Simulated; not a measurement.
# Cu2Te: a trial structure relaxed, part 2 of 3

Where does Cu2Te go from the start given, structure listed in a database for this formula (P6/mmm, No. 191)?

DFT PBE, scalar-relativistic, plane waves, PAW.

### 3 Relaxing cell and atoms

Contents of input.yaml:

```yaml
crystal:
  lattice:
    - [4.3040142329, 0.0, 0.0]
    - [-2.1520071164, 3.7273856639, 0.0]
    - [0.0, 0.0, 8.523477]
  atoms:
    - { symbol: Cu, position: [0.66666667, 0.33333333, 0.151954] }
    - { symbol: Cu, position: [0.33333333, 0.66666667, 0.151954] }
    - { symbol: Cu, position: [0.33333333, 0.66666667, 0.848046] }
    - { symbol: Cu, position: [0.66666667, 0.33333333, 0.848046] }
    - { symbol: Te, position: [0.0, 0.0, 0.266188] }
    - { symbol: Te, position: [0.0, 0.0, 0.733812] }
basis:
  ecutwfc: 420
kpoints:
  mp_grid: { grid: [12, 12, 6] }
hamiltonian:
  xc: pbe
scf:
  occupations: { method: gaussian, width: 0.1 }
output:
  forces: true
  stress: true
  eigenvalues: true
relax:
  adjacent_minimum: "off"
  f_tol: 0.01
  max_steps: 80
  cell: { stress_tol: 0.05 }
```

Run with:

```sh
$ dft run input.yaml --threads 1 --pin off --max-ram 2560MiB --backend cpu --events-out ev --progress --plain --runs-dir out
```

The program printed:

```text
Warning: RAYON_NUM_THREADS=1 ignored (pool sized by the plan → 1); use --threads N
Engine: dft, x86_64-unknown-linux-gnu
Pseudopotentials: kind: paw
Pseudopotential: Cu, paw, valence charge 19, recommended cutoff 420 eV (normal), Cu.paw
Pseudopotential: Te, paw, valence charge 16, recommended cutoff 420 eV (normal), Te.paw
Functional definition: PBE
  parameter kappa = 0.804
  parameter beta = 0.06672455060314922
  exchange = pbe_x(kappa = kappa, mu = beta*pi^2/3)
  correlation = pbe_c(beta = beta)
Crystal: 6 atoms, lattice volume = 136.740 Å³
Basis set: ecut = 420 eV, 2651 PW (Γ), exchange–correlation on 60×60×120 points (8 copies of the dense FFT grid, shifted against one another)
Bands: 65, of which v1, the nominal top of the filled ones, is band 54 counted from 1 (53 counted from 0)
Symmetry: 24 space group operations
Space group: P6/mmm (ITA 191), of the structure as read, at distance tolerance 5.2e-5 Å
k-points: 76 of 864
Non-local potential: Cu, projectors of the file, l = 0: 3, l = 1: 2, l = 2: 3, l = 3: 1
Non-local potential: Te, projectors of the file, l = 0: 2, l = 1: 2, l = 2: 2, l = 3: 2
PAW form: soft (Blöchl's): semilocal exchange-correlation on the pseudo side does not see the compensation charge
PAW one-centre angular grid: Cu, 590 points (default); XC on 64 Gauss nodes
PAW one-centre angular grid: Te, 590 points (default); XC on 64 Gauss nodes
Initial density: superposition of atomic densities (neutral atoms: chi_scale 0, normalization atom), corrected by the library's trained network
Initial wavefunctions: pseudopotential atomic-orbital guess
Functional: x = pbe(κ = 0.804, μ = 0.2195149727645171), c = pbe(β = 0.06672455060314922)
SCF iter   1: F=—  HF=-40460.045125 eV  |F-HF|=—  |Δ(HF+E_count)|=         —  Δρ=6.77e-3  dr2=4.39e-2  ethr=1.77e-3  ⟨swp⟩=6.1  Hψ=18903  notcnv=0  defer=104
preconditioner: auto → LDOS  [metal: Δε(μ)=0.023 eV  Ē_g=8.371 eV  σ=0.100 eV  W_gap=0.13  n_scr=36 (ndim 8)  ℏωp=23.8 eV  f_vac=0.199  D(μ)=2.26/eV (n_scr^D=10)  β→1.0]
SCF iter   2: F=—  HF=-40460.062131 eV  |F-HF|=—  |Δ(HF+E_count)|=   1.70e-2  Δρ=1.18e-2  dr2=1.08e-1  ethr=4.06e-5  ⟨swp⟩=2.0  Hψ=10203  notcnv=0  defer=310
SCF iter   3: F=—  HF=-40460.042275 eV  |F-HF|=—  |Δ(HF+E_count)|=   1.99e-2  Δρ=4.26e-3  dr2=1.45e-2  ethr=4.06e-5  ⟨swp⟩=2.0  Hψ=9259  notcnv=0  defer=310
SCF iter   4: F=—  HF=-40460.038786 eV  |F-HF|=—  |Δ(HF+E_count)|=   3.49e-3  Δρ=8.56e-4  dr2=6.45e-4  ethr=1.35e-5  ⟨swp⟩=2.0  Hψ=7128  notcnv=0  defer=149
SCF iter   5: F=—  HF=-40460.038650 eV  |F-HF|=—  |Δ(HF+E_count)|=   1.37e-4  Δρ=9.20e-5  dr2=7.17e-6  ethr=5.97e-7  ⟨swp⟩=2.0  Hψ=6447  notcnv=0  defer=141
SCF iter   6: F=—  HF=-40460.038629 eV  |F-HF|=—  |Δ(HF+E_count)|=   2.03e-5  Δρ=1.39e-5  dr2=4.36e-7  ethr=6.64e-9  ⟨swp⟩=2.0  Hψ=6631  notcnv=0  defer=141
SCF iter   7: F=-40460.038630 eV  HF=-40460.038630 eV  |F-HF|=1.34e-8  |Δ(HF+E_count)|=   1.34e-7  Δρ=5.62e-6  dr2=4.31e-8  ethr=9.26e-11  ⟨swp⟩=11.0  Hψ=23995  notcnv=0
SCF 1 converged in 7 iterations: F = -40460.038630 eV  dr2 = 4.31e-8
relax step   1: F+E_penalty+E_count = -40460.03862956 eV  Δ(F+E_penalty+E_count) = +0.000e0 eV  max|allowed force component| = 2.994e-2 eV/Å  Δτ_max = 0.0000 Å  P = +0.507 GPa  Ω = 136.740 Å³  (7 SCF iters, dr2 threshold 1.00e-7 eV, accepted)
Crystal: 6 atoms, lattice volume = 140.359 Å³
Basis set: ecut = 420 eV, 2723 PW (Γ), exchange–correlation on 60×60×120 points (8 copies of the dense FFT grid, shifted against one another)
Initial density: handed on by an earlier stage of this run
Initial wavefunctions: those handed on with the density
iter 1 solved again at ethr=2.01e-5 eV; its pass at ethr=3.10e-3 eV (dr2=2.17e-2 eV) is discarded
SCF iter   1: F=—  HF=-40460.055136 eV  |F-HF|=—  |Δ(HF+E_count)|=         —  Δρ=4.98e-3  dr2=2.24e-2  ethr=2.01e-5  ⟨swp⟩=2.0  Hψ=23641  notcnv=0
preconditioner: auto → LDOS  [metal: Δε(μ)=0.008 eV  Ē_g=8.309 eV  σ=0.100 eV  W_gap=0.04  n_scr=36 (ndim 8)  ℏωp=23.5 eV  f_vac=0.216  D(μ)=2.29/eV (n_scr^D=10)  β→1.0]
SCF iter   2: F=—  HF=-40460.062315 eV  |F-HF|=—  |Δ(HF+E_count)|=   7.18e-3  Δρ=7.87e-3  dr2=6.09e-2  ethr=2.01e-5  ⟨swp⟩=2.0  Hψ=9576  notcnv=0  recentre
SCF iter   3: F=—  HF=-40460.050469 eV  |F-HF|=—  |Δ(HF+E_count)|=   1.18e-2  Δρ=2.53e-3  dr2=5.23e-3  ethr=2.01e-5  ⟨swp⟩=2.0  Hψ=9548  notcnv=0
SCF iter   4: F=—  HF=-40460.049364 eV  |F-HF|=—  |Δ(HF+E_count)|=   1.11e-3  Δρ=3.04e-4  dr2=7.37e-5  ethr=4.85e-6  ⟨swp⟩=2.0  Hψ=7294  notcnv=0
SCF iter   5: F=—  HF=-40460.049342 eV  |F-HF|=—  |Δ(HF+E_count)|=   2.19e-5  Δρ=9.03e-5  dr2=8.62e-6  ethr=6.82e-8  ⟨swp⟩=2.0  Hψ=7507  notcnv=0
SCF iter   6: F=—  HF=-40460.049344 eV  |F-HF|=—  |Δ(HF+E_count)|=   2.14e-6  Δρ=4.53e-5  dr2=2.63e-6  ethr=7.98e-9  ⟨swp⟩=2.0  Hψ=7519  notcnv=0
SCF iter   7: F=-40460.049344 eV  HF=-40460.049344 eV  |F-HF|=1.64e-7  |Δ(HF+E_count)|=   5.80e-8  Δρ=1.02e-5  dr2=1.70e-7  ethr=5.56e-10  ⟨swp⟩=7.2  Hψ=21798  notcnv=0
SCF 2 converged in 7 iterations: F = -40460.049344 eV  dr2 = 1.70e-7
relax step   2: F+E_penalty+E_count = -40460.04934383 eV  Δ(F+E_penalty+E_count) = -1.071e-2 eV  max|allowed force component| = 1.348e-2 eV/Å  Δτ_max = 0.0496 Å  P = +0.176 GPa  Ω = 140.359 Å³  energy of the carried Pulay correction = -1.289e-3 eV  (7 SCF iters, dr2 threshold 6.00e-7 eV, accepted)
Crystal: 6 atoms, lattice volume = 142.778 Å³
Basis set: ecut = 420 eV, 2807 PW (Γ), exchange–correlation on 60×60×120 points (8 copies of the dense FFT grid, shifted against one another)
iter 1 solved again at ethr=8.07e-6 eV; its pass at ethr=3.10e-3 eV (dr2=8.72e-3 eV) is discarded
SCF iter   1: F=—  HF=-40460.054497 eV  |F-HF|=—  |Δ(HF+E_count)|=         —  Δρ=3.17e-3  dr2=9.02e-3  ethr=8.07e-6  ⟨swp⟩=2.0  Hψ=25405  notcnv=0
preconditioner: auto → LDOS  [metal: Δε(μ)=0.026 eV  Ē_g=8.277 eV  σ=0.100 eV  W_gap=0.14  n_scr=36 (ndim 8)  ℏωp=23.3 eV  f_vac=0.227  D(μ)=2.31/eV (n_scr^D=10)  β→1.0]
SCF iter   2: F=—  HF=-40460.057342 eV  |F-HF|=—  |Δ(HF+E_count)|=   2.84e-3  Δρ=4.94e-3  dr2=2.44e-2  ethr=8.07e-6  ⟨swp⟩=2.0  Hψ=9149  notcnv=0  recentre
SCF iter   3: F=—  HF=-40460.052639 eV  |F-HF|=—  |Δ(HF+E_count)|=   4.70e-3  Δρ=1.61e-3  dr2=2.14e-3  ethr=8.07e-6  ⟨swp⟩=2.0  Hψ=8759  notcnv=0
SCF iter   4: F=—  HF=-40460.052190 eV  |F-HF|=—  |Δ(HF+E_count)|=   4.49e-4  Δρ=1.86e-4  dr2=2.79e-5  ethr=1.98e-6  ⟨swp⟩=2.0  Hψ=6673  notcnv=0
SCF iter   5: F=—  HF=-40460.052159 eV  |F-HF|=—  |Δ(HF+E_count)|=   3.13e-5  Δρ=6.24e-5  dr2=3.95e-6  ethr=2.59e-8  ⟨swp⟩=2.0  Hψ=7813  notcnv=0
SCF iter   6: F=—  HF=-40460.052159 eV  |F-HF|=—  |Δ(HF+E_count)|=   7.90e-7  Δρ=3.01e-5  dr2=1.14e-6  ethr=3.66e-9  ⟨swp⟩=2.0  Hψ=7816  notcnv=0
SCF iter   7: F=-40460.052159 eV  HF=-40460.052159 eV  |F-HF|=5.66e-8  |Δ(HF+E_count)|=   1.06e-8  Δρ=6.21e-6  dr2=6.30e-8  ethr=4.50e-10  ⟨swp⟩=6.0  Hψ=19128  notcnv=0
SCF 3 converged in 7 iterations: F = -40460.052159 eV  dr2 = 6.30e-8
relax step   3: F+E_penalty+E_count = -40460.05215929 eV  Δ(F+E_penalty+E_count) = -2.815e-3 eV  max|allowed force component| = 1.602e-2 eV/Å  Δτ_max = 0.0295 Å  P = +0.012 GPa  Ω = 142.778 Å³  energy of the carried Pulay correction = -2.132e-3 eV  (7 SCF iters, dr2 threshold 4.86e-7 eV, accepted)
[... 11 lines left out ...]
relax step   4: F+E_penalty+E_count = -40460.05260669 eV  Δ(F+E_penalty+E_count) = -4.474e-4 eV  max|allowed force component| = 1.163e-2 eV/Å  Δτ_max = 0.0180 Å  P = -0.006 GPa  Ω = 144.077 Å³  energy of the carried Pulay correction = -2.579e-3 eV  (7 SCF iters, dr2 threshold 6.87e-8 eV, accepted)
[... 12 lines left out ...]
relax step   5: F+E_penalty+E_count = -40460.05271735 eV  Δ(F+E_penalty+E_count) = -1.107e-4 eV  max|allowed force component| = 7.520e-3 eV/Å  Δτ_max = 0.0145 Å  P = +0.089 GPa  Ω = 144.757 Å³  energy of the carried Pulay correction = -2.811e-3 eV  (7 SCF iters, dr2 threshold 8.45e-9 eV, accepted)
[... 12 lines left out ...]
relax step   6: F+E_penalty+E_count = -40460.05260720 eV  Δ(F+E_penalty+E_count) = +1.101e-4 eV  max|allowed force component| = 1.381e-3 eV/Å  Δτ_max = 0.0067 Å  P = +0.008 GPa  Ω = 145.364 Å³  energy of the carried Pulay correction = -3.018e-3 eV  (7 SCF iters, dr2 threshold 2.88e-8 eV, accepted)
Basis set: ecut = 420 eV, 2821 PW (Γ), exchange–correlation on 60×60×128 points (8 copies of the dense FFT grid, shifted against one another)
Initial wavefunctions: pseudopotential atomic-orbital guess (no wavefunctions were taken with the density)
iter 1 solved again at ethr=3.54e-7 eV; its pass at ethr=3.10e-3 eV (dr2=3.83e-4 eV) is discarded
SCF iter   1: F=—  HF=-40460.029443 eV  |F-HF|=—  |Δ(HF+E_count)|=         —  Δρ=1.03e-3  dr2=1.40e-4  ethr=3.54e-7  ⟨swp⟩=3.1  Hψ=31776  notcnv=0
preconditioner: auto → LDOS  [metal: Δε(μ)=0.020 eV  Ē_g=8.224 eV  σ=0.100 eV  W_gap=0.11  n_scr=36 (ndim 8)  ℏωp=23.0 eV  f_vac=0.240  D(μ)=2.25/eV (n_scr^D=4)  β→1.0]
SCF iter   2: F=—  HF=-40460.055069 eV  |F-HF|=—  |Δ(HF+E_count)|=   2.56e-2  Δρ=1.09e-4  dr2=9.37e-5  ethr=1.29e-7  ⟨swp⟩=3.5  Hψ=10036  notcnv=0
SCF iter   3: F=—  HF=-40460.054669 eV  |F-HF|=—  |Δ(HF+E_count)|=   4.00e-4  Δρ=1.11e-4  dr2=2.04e-5  ethr=8.68e-8  ⟨swp⟩=2.0  Hψ=6959  notcnv=0
SCF iter   4: F=—  HF=-40460.055084 eV  |F-HF|=—  |Δ(HF+E_count)|=   4.15e-4  Δρ=1.24e-4  dr2=1.80e-5  ethr=1.89e-8  ⟨swp⟩=2.0  Hψ=7070  notcnv=0
SCF iter   5: F=—  HF=-40460.055134 eV  |F-HF|=—  |Δ(HF+E_count)|=   5.07e-5  Δρ=1.97e-5  dr2=2.85e-7  ethr=1.67e-8  ⟨swp⟩=2.0  Hψ=6997  notcnv=0
SCF iter   6: F=—  HF=-40460.055087 eV  |F-HF|=—  |Δ(HF+E_count)|=   4.71e-5  Δρ=4.51e-6  dr2=6.53e-8  ethr=2.64e-10  ⟨swp⟩=2.0  Hψ=7834  notcnv=0
SCF iter   7: F=—  HF=-40460.055087 eV  |F-HF|=—  |Δ(HF+E_count)|=   1.73e-7  Δρ=1.07e-6  dr2=2.19e-9  ethr=6.05e-11  ⟨swp⟩=2.0  Hψ=7527  notcnv=0
SCF iter   8: F=—  HF=-40460.055087 eV  |F-HF|=—  |Δ(HF+E_count)|=   1.03e-8  Δρ=1.74e-7  dr2=1.21e-10  ethr=2.03e-12  ⟨swp⟩=2.3  Hψ=7864  notcnv=0
SCF iter   9: F=-40460.055087 eV  HF=-40460.055087 eV  |F-HF|=7.28e-12  |Δ(HF+E_count)|=  3.20e-10  Δρ=5.51e-8  dr2=7.64e-12  ethr=1.00e-12  ⟨swp⟩=5.6  Hψ=17190  notcnv=0
SCF 7 converged in 9 iterations: F = -40460.055087 eV  dr2 = 7.64e-12
relax step   7: F+E_penalty+E_count = -40460.05508736 eV  Δ(F+E_penalty+E_count) = -2.480e-3 eV  max|allowed force component| = 1.228e-3 eV/Å  Δτ_max = 0.0000 Å  P = +0.011 GPa  Ω = 145.364 Å³  stress off target by 2.39e-2 GPa  SCF on the basis re-selected at this cell (its energy is not comparable with the rows above)  (9 SCF iters)
basis re-selected at this cell: Δ(F+E_penalty+E_count) = -2.480e-3 eV, ΔP = +0.003 GPa vs the last step (what re-selecting the basis moved, of the pressure what is left beyond the Pulay correction that the steps carried, after the strain that the cell walked since its last selection, with what the two solves' SCF thresholds leave and, on support functions, any second-order correction that the steps lacked; it is no measure of the basis error at this ecutwfc). The dense FFT grid was sized anew with the basis: this SCF ran on 30×30×64 points, the steps before it on 30×30×60, so part of this shift can come from that change (see relax.cell in the input reference). This SCF's stress stands 2.39e-2 GPa from its target on what of the cell is left free (relax.cell.stress_tol is 5.00e-2 GPa) and its largest allowed force component is 1.23e-3 eV/Å (relax.f_tol is 1.00e-2 eV/Å): within both
SCF converged after 9 iterations
Free energy (F): -40460.055087 eV
Harris-Foulkes:  -40460.055087 eV  (|F-HF|=7.28e-12)
Internal energy: -40460.043824 eV  (E = F + TS)
E sigma→0 (E₀):  -40460.049456 eV
Entropy (-TS):   -0.011263 eV (-1.877 meV/atom)
Fermi energy:    8.774173 eV
--- Per-component energies (eV) ---
  E_band       = -2582.562690
  E_kinetic    = 1560.796237
  E_local      = -33200.594419  (includes V_loc(G=0)·N_el)
  E_nonlocal   = 959.827617
  E_hartree    = 15682.507536
  E_xc         = -602.388807
  E_vxc        = -664.607213  (∫ρ·V_xc dr)
  E_paw        = -15995.674247  (= ΣΔE_a)
  E_vpaw       = -2603.000212  (= ΣTr[D̂ρ^β])
  E_aug_tail   = 0.000776  (compensation charges beyond the density's cutoff)
  E_ewald      = -8864.518517
  E_smearing   = -0.011263  (= −TS)
  E_closure    = -0.000000  (closes the sum)
  Σ components = -40460.055087   (vs F -40460.055087, Δ=0.00e0)
--- Forces (eV/Å), atoms counted from 1 ---
  atom   1  Cu     0.00000000    -0.00000000     0.00002978
  atom   2  Cu    -0.00000000     0.00000000     0.00002978
  atom   3  Cu    -0.00000000     0.00000000    -0.00002978
  atom   4  Cu     0.00000000    -0.00000000    -0.00002978
  atom   5  Te     0.00000000     0.00000000     0.00122820
  atom   6  Te     0.00000000     0.00000000    -0.00122820
  max |Σ_I F_I| component: 1.85e-17 eV/Å
--- Stress (GPa, compression-positive) ---
        0.004210      -0.000000       0.000000
       -0.000000       0.004210       0.000000
        0.000000       0.000000       0.023914
  P = ⅓ Tr σ = 0.0108 GPa (0.108 kbar)
--- Band table (eV; the first three rows and the last of 76) ---
  k-point 0: bands = ["-103.8427", "-103.8409", "-103.8324", "-103.8307", "-61.2790", "-61.2790", "-61.2770", "-61.2770", "-61.2258", "-61.2258", "-61.2241", "-61.2241", "-61.1859", "-61.1752", "-61.1630", "-61.1530", "-28.4393", "-28.4393", "-28.4393", "-28.4393", "-28.3996", "-28.3996", "-28.3995", "-28.3995", "-28.3893", "-28.3887", "-3.6964", "-3.4593", "3.3956", "4.3756", "4.3756", "4.4982", "4.4982", "4.6593", "5.1544", "5.3603", "5.3603", "5.5874", "5.5874", "5.6211", "5.6211", "5.8854", "5.9347", "5.9347", "6.1153", "6.1153", "6.4908", "6.4908", "6.7827", "7.7479", "8.7624", "9.0688", "9.0688", "9.2019", "9.2019", "10.1575", "10.8241", "11.5612", "11.5612", "12.9635", "12.9635", "13.9690", "14.1240", "15.2609", "16.3450"]
  k-point 1: bands = ["-103.8427", "-103.8409", "-103.8324", "-103.8307", "-61.2790", "-61.2790", "-61.2770", "-61.2770", "-61.2258", "-61.2258", "-61.2241", "-61.2241", "-61.1859", "-61.1752", "-61.1630", "-61.1530", "-28.4393", "-28.4393", "-28.4393", "-28.4393", "-28.3996", "-28.3996", "-28.3995", "-28.3995", "-28.3893", "-28.3887", "-3.6878", "-3.4694", "3.4446", "4.3773", "4.3773", "4.4964", "4.4964", "4.5995", "5.1582", "5.3604", "5.3604", "5.5875", "5.5875", "5.6210", "5.6210", "5.8856", "5.9346", "5.9346", "6.1155", "6.1155", "6.4906", "6.4906", "6.7825", "7.6078", "8.9567", "9.0770", "9.0770", "9.1930", "9.1930", "10.1042", "10.8986", "11.5650", "11.5650", "12.9546", "12.9546", "13.9739", "14.1712", "15.2303", "16.4075"]
  k-point 2: bands = ["-103.8426", "-103.8409", "-103.8324", "-103.8307", "-61.2790", "-61.2790", "-61.2770", "-61.2770", "-61.2258", "-61.2258", "-61.2241", "-61.2241", "-61.1859", "-61.1752", "-61.1630", "-61.1531", "-28.4393", "-28.4393", "-28.4393", "-28.4393", "-28.3995", "-28.3995", "-28.3995", "-28.3995", "-28.3891", "-28.3888", "-3.6677", "-3.4924", "3.5617", "4.3808", "4.3808", "4.4611", "4.4926", "4.4926", "5.1645", "5.3606", "5.3606", "5.5877", "5.5877", "5.6207", "5.6207", "5.8859", "5.9344", "5.9344", "6.1159", "6.1159", "6.4902", "6.4902", "6.7821", "7.4115", "9.0989", "9.0989", "9.1696", "9.1696", "9.2884", "9.9675", "11.0688", "11.5726", "11.5726", "12.9369", "12.9369", "13.9841", "14.2409", "15.1728", "16.1744"]
  k-point 75: bands = ["-103.8375", "-103.8375", "-103.8358", "-103.8358", "-61.2844", "-61.2823", "-61.2525", "-61.2525", "-61.2506", "-61.2506", "-61.2205", "-61.2188", "-61.1805", "-61.1805", "-61.1580", "-61.1580", "-28.4384", "-28.4384", "-28.4384", "-28.4384", "-28.3998", "-28.3998", "-28.3998", "-28.3998", "-28.3881", "-28.3880", "-2.7160", "-2.6683", "3.0678", "3.0678", "3.4456", "3.4456", "4.5917", "4.9323", "5.2292", "5.2292", "5.2492", "5.5044", "5.5044", "5.5290", "5.5290", "6.0110", "6.0110", "6.0397", "6.3941", "6.3958", "6.3958", "6.6115", "6.7179", "6.7179", "6.8141", "6.8575", "6.9317", "6.9645", "9.7165", "9.7165", "12.8767", "12.8767", "13.8787", "14.6760", "14.6760", "14.8000", "14.8000", "15.4502", "16.3924"]
--- Relaxed structure (6 steps of the walk, 6 accepted, 1 SCFs on fresh bases) ---
  F+E_penalty+E_count = -40460.05508736 eV   max|allowed force component| = 1.228e-3 eV/Å   (the final SCF, on the basis selected at the relaxed cell)
  cell:  # Å, volume = 145.3644 Å³
    - [4.308199846954703, -2.8895531954211483e-11, 0.0]
    - [-2.154099923452327, 3.7310105120574515, 0.0]
    - [0.0, 0.0, 9.04348202115056]
  atoms:
    - { symbol: Cu, position: [0.6666666666666665, 0.3333333333333332, 0.1437790310274981] }
    - { symbol: Cu, position: [0.33333333333333326, 0.6666666666666664, 0.1437790310274981] }
    - { symbol: Cu, position: [0.33333333333333326, 0.6666666666666664, 0.8562209689725019] }
    - { symbol: Cu, position: [0.6666666666666665, 0.3333333333333332, 0.8562209689725019] }
    - { symbol: Te, position: [-2.9469260996600717e-35, 1.0046891087503962e-35, 0.2523032423953679] }
    - { symbol: Te, position: [4.480042067362334e-35, -5.023445543831397e-35, 0.747696757604632] }
```

Run time: 8.4 min. Hardware: 1 thread of an x86-64 CPU, shared host; peak memory 0.77 GiB.

Relaxation path:

```
step  energy from step 1 (eV/cell)  largest force component (eV/Å)  pressure (GPa)  volume (Å³)
   1                        0.0000                          0.0299            0.51       136.74
   2                       -0.0107                          0.0135            0.18       140.36
   3                       -0.0135                          0.0160            0.01       142.78
   4                       -0.0140                          0.0116           -0.01       144.08
   5                       -0.0141                          0.0075            0.09       144.76
   6                       -0.0140                          0.0014            0.01       145.36
   7                       -0.0165                          0.0012            0.01       145.36
```

Step 1 is the start. Step 7 repeats the geometry before it on a plane-wave basis chosen anew for that cell, so its energy need not be comparable with the rows above.

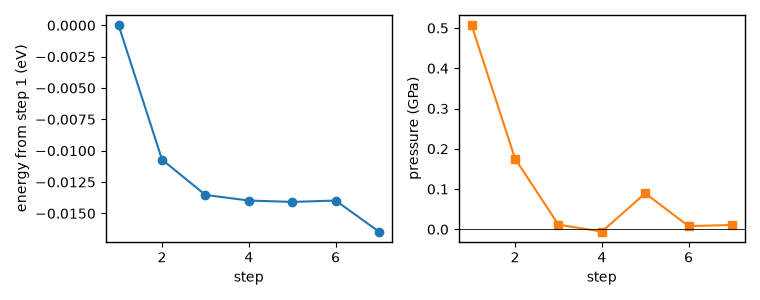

Energy and pressure along the relaxation.

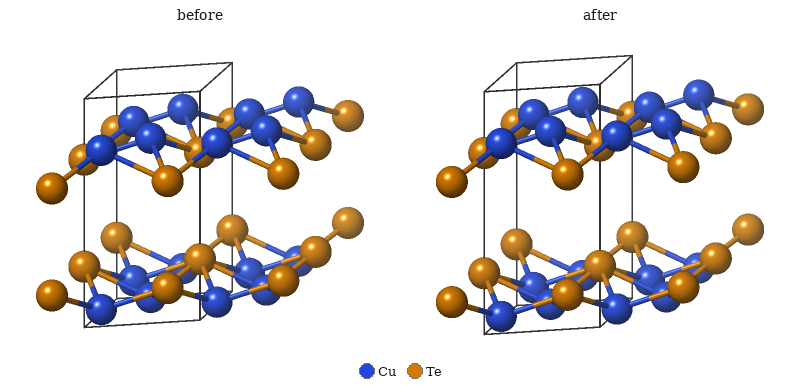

Before and after, at one scale.

|  | before | after | change |
| --- | --- | --- | --- |
| a (Å) | 4.304 | 4.308 | +0.1 % |
| b (Å) | 4.304 | 4.308 | +0.1 % |
| c (Å) | 8.523 | 9.043 | +6.1 % |
| volume (Å³/atom) | 22.79 | 24.23 | +6.3 % |
| shortest distance (Å) | 2.485 | 2.487 | +0.1 % |
| space group (0.01 Å) | P6/mmm | P6/mmm | same |

The run keeps the 24 symmetry operations of the start, so it could not have lowered the symmetry.

[end of part 2 of 3]
